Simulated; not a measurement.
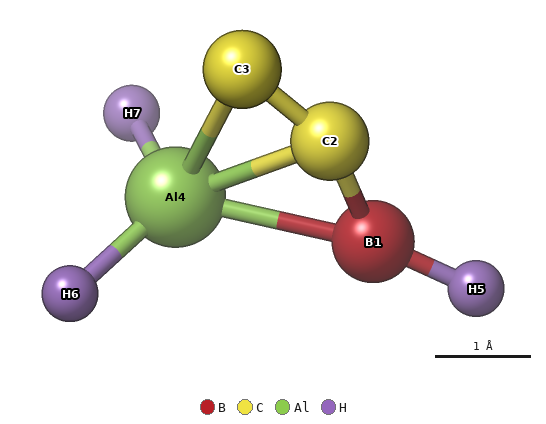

*The input geometry (ball-and-stick view, seen at a tilt; atoms are numbered from 1 in the order of the input). Sticks mark near contacts.*

Bond lengths as drawn: Al–B 2.15 Å, Al–C 2.09 to 2.22 Å, Al–H 1.61 Å, B–C 1.47 Å, B–H 1.20 Å and C–C 1.27 Å.

## Single-point calculation, with input and output: C2H3AlB (charge −1)

- system: C2H3AlB, charge −1
- method: RKS wB97M-V/def2-TZVPPD

The geometry comes from this level: PBE0-D4/def2-TZVPD.

**Input**
```yaml
crystal:
  periodic: [false, false, false]
  atoms:
    - {symbol: B, position_ang: [-0.414602, -1.273457, -0.087304]}
    - {symbol: C, position_ang: [0.868076, -0.774900, 0.442855]}
    - {symbol: C, position_ang: [1.653914, 0.190538, 0.717543]}
    - {symbol: Al, position_ang: [-0.261457, 0.866446, -0.181290]}
    - {symbol: H, position_ang: [-0.822300, -2.395232, -0.182481]}
    - {symbol: H, position_ang: [-1.073936, 1.760906, 0.888999]}
    - {symbol: H, position_ang: [0.029039, 1.572181, -1.603694]}
basis:
  gaussian: {orbitals: "def2-TZVPPD.json"}
total_charge: -1
hamiltonian: {xc: {name: wB97M-V}}
```

Run on 2 threads of Arm Neoverse V2, 23 GiB of memory available, shared host.

Run as:
```bash
dft run in.yaml --threads 2 --pin off --events-out ev --progress --plain --max-ram 4352MiB
```

**What the program printed**
```
Functional definition: wB97M-V
  name "wB97M-V"
  cite "Mardirossian & Head-Gordon, J. Chem. Phys. 144, 214110 (2016) doi:10.1063/1.4952647"
  cite "Becke, J. Chem. Phys. 107, 8554 (1997) doi:10.1063/1.475007"
  cite "Vydrov & Van Voorhis, J. Chem. Phys. 133, 244103 (2010) doi:10.1063/1.3521275"
  # Of w^i u^j: cxij and so on, Table III.
  parameter omega = 0.3/bohr
  parameter cx = 0.15
  parameter cx01 = 1.007
  parameter cx10 = 0.259
  parameter css00 = 0.443
  parameter css04 = -1.437
  parameter css10 = -4.535
  parameter css20 = -3.390
  parameter css43 = 4.278
  parameter cos00 = 1.000
  parameter cos10 = 1.358
  parameter cos20 = 2.924
  parameter cos21 = -8.812
  parameter cos60 = -1.390
  parameter cos61 = 9.142
  parameter b = 6.0
  parameter c = 0.01
  gx(w, u) = 1 - cx + cx01*u + cx10*w
  gss(w, u) = css00 + css04*u^4 + css10*w + css20*w^2 + css43*w^4*u^3
  gos(w, u) = cos00 + cos10*w + (cos20 + cos21*u)*w^2 + (cos60 + cos61*u)*w^6
  exchange = spin_sum(e_x_unif_sr(omega)*gx(b97_w, b97_u_x)) + cx*exact_x_sr(omega) + exact_x_lr(omega)
  correlation = spin_sum(e_c_pw_mod_same_spin*gss(b97_w, b97_u_same))
      + integral(e_c_pw_mod_opposite_spin*gos(b97_w_opposite, b97_u_opposite)) + vv10(b, c)
991 factors; their error is unknown
314 factors; integrals over basis functions are off by at most 2.7e-5 eV
mean field evaluation 1: about -9392.3176 eV, gradient 2.0e1 eV
mean field evaluation 2: about -9393.0473 eV, gradient 1.5e1 eV
mean field evaluation 4: about -9393.6156 eV, gradient 2.0e0 eV
mean field evaluation 8: about -9393.6295 eV, gradient 3.2e-2 eV
mean field evaluation 16: about -9393.6367 eV, gradient 6.8e-5 eV
mean field -9393.63671432 eV, -345.2097820156 hartree, gradient 6.8e-5 eV, S^2 0.000000; 0 other end points of the search recorded, 0 dependent functions left out
reference -9393.63677930 eV, -345.2097844035 hartree; 17, 17 occupied and 193, 193 virtual orbitals, 991 factors
Total energy: -9393.63677930 eV, -345.2097844035 hartree
```

**Results in brief**

| quantity | value |
| --- | --- |
| outcome | converged |
| total energy | −9393.6368 eV |
| SCF solution under orbital rotations | stable |
| wall time | 13 s (CPU time 25 s) |
| peak memory | 0.58 GiB |
